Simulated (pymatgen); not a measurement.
# Powder pattern of SmAl₃Pd₂

SmAl₃Pd₂ is hexagonal, space group P6/mmm (No. 191). This is a computed pattern, not a measured one: kinematic neutron intensities for neutrons of 1.1545 Å from 0° to 70°, with the atoms at rest, nuclear scattering alone. Lines under 0.5 % of the strongest are left out.

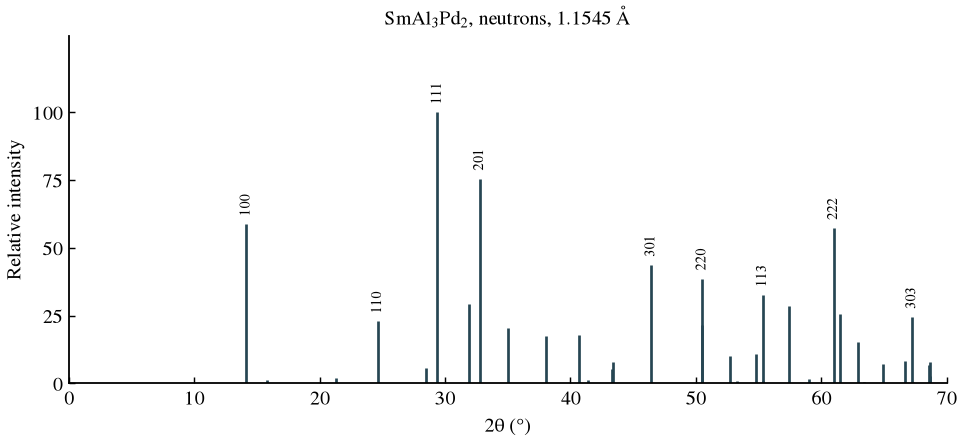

**Which spacing of lattice planes gives the strongest line?** d = λ / (2 sin θ) = 1.1545 / (2 × sin 14.700°) = 2.275 Å; the planes are (111).

**Where would the line at 32.76° stand with neutrons of 1.8 Å?** The spacing stays at 2.047 Å, so sin θ = 1.8 / (2 × 2.047) = 0.4397 and 2θ = 52.2°.

**(100) stands at 14.15° and (002) at 31.91°. What are a and c of this hexagonal cell?** (100) gives a = d√(4(h² + hk + k²)/3) = 4.688 × 1.155 = 5.41 Å; (002) gives c = 2d = 2 × 2.100 = 4.20 Å.

Measured cost: 2 s on 1 thread of Arm Neoverse N1, shared host (pymatgen, neutron powder pattern, SmAl3Pd2).
